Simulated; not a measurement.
# Dielectric function of RbCl

RbCl, cubic, space group Fm3̄m (No. 225), with a = 6.548 Å. The program computed the response with PBE, from independent transitions between the bands, on a mesh of 8 × 8 × 8 k-points, with Gaussian lines of 0.17 eV full width.

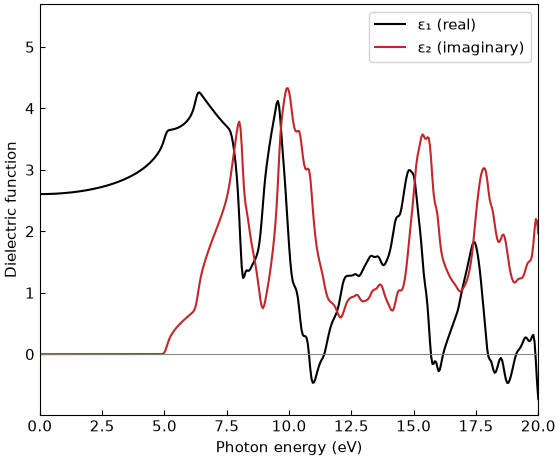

## Questions

1. What refractive index does the plot give for light well below the gap?
2. At which photon energy is ε₂ largest?

## Answers

1. √2.60 = 1.61.
2. At 9.9 eV.

Small bumps, above all near the onset, can be left over from the k-mesh. No excitons are included, and in a crystal with so wide a gap they dominate the measured onset. Local fields are left out too. The gap of PBE is as a rule too small: direct transitions that show just above it here may need more energy in the real crystal.

Run time: 3.4 s on 4 threads of Intel Xeon Platinum 8488C (Sapphire Rapids), shared host (SCF and optical response, PBE, RbCl, 2 atoms, k-mesh 6×6×6, cutoff 420 eV, dense mesh 8×8×8).
